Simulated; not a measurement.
# The refractive index n and extinction coefficient k of SrLi₂SnS₄

SrLi₂SnS₄ (space group I4̄2m, No. 121), with a = 6.659 Å and c = 7.918 Å. The run used PBE, for independent particles, on a mesh of 6 × 6 × 6 k-points, with Gaussian lines of 0.17 eV full width. The curves follow from the dielectric function for the field along the optic axis.

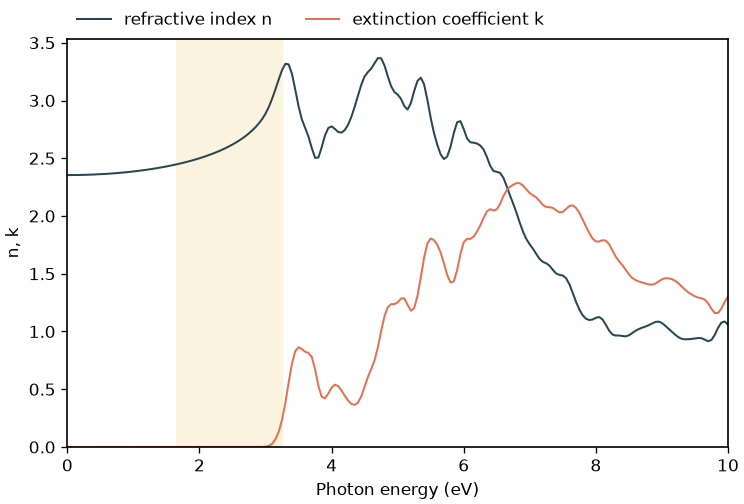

Far below the gap n is 2.35, and at 2 eV it has grown to 2.50. The smallest vertical gap on the mesh is 2.67 eV. k, which sets how fast the wave dies away, is largest at 6.8 eV (2.29). Visible light is shaded.

Small bumps, above all near the onset, can be left over from the k-mesh. Excitons are missing, so measured absorption is stronger near its onset. Local fields are left out too. PBE as a rule gives too small a gap, so direct absorption probably starts at a higher energy in the real crystal. Spin–orbit coupling, sizeable for Sn, isn't included.

Values given without a source come from calculations.

Cost of the run (SCF and optical response, PBE, SrLi2SnS4, 8 atoms, k-mesh 5×5×5, cutoff 420 eV, dense mesh 6×6×6): 39 s of wall time on 4 threads of Intel Xeon 6975P-C (Granite Rapids), shared host.
